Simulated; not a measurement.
# ⁷Li MAS spectrum of paramagnetic LiNiPO₄ at two spinning rates

LiNiPO₄ in the monoclinic space group Pc. Each Ni ion has spin 1; the little of its spin density that sits at the other nuclei shifts their NMR lines. That density was computed with PBEsol (U = 5 eV on Ni), relaxed atoms and all moments parallel, and scaled down to the polarisation that a field gives above the ordering temperature, as S(S + 1)/(T − θ), with θ set to zero, which leaves the size of the shifts rough. The spread of the sidebands comes from the dipole fields of the ions. The spectra are drawn for 11.7 T (193.6 MHz) and 298 K, with lines of a set width; real ones are often much broader and then run together.

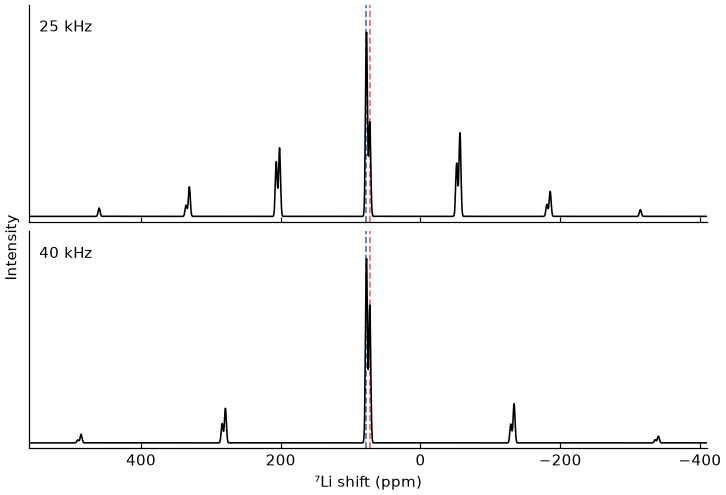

The isotropic lines stand at 77 ppm (Li(1)) and 73 ppm (Li(2)) (dashed) in both spectra. All others are sidebands, 129 ppm apart at 25 kHz and 207 ppm at 40 kHz, so they move when the rate changes and give themselves away. Faster spinning also leaves fewer of them. Orbital shifts and those from an anisotropic g aren't included. Quadrupolar couplings are left out too. NMR of LiNiPO₄ has been measured on another structure (Pnma).

Measured cost: 2.1 min on 4 threads of Arm Neoverse V2, shared host (SCF and fields at the nuclei, PBEsol+U, spin-polarised, LiNiPO4, 28 atoms, k-mesh 3×4×3, cutoff 420 eV).
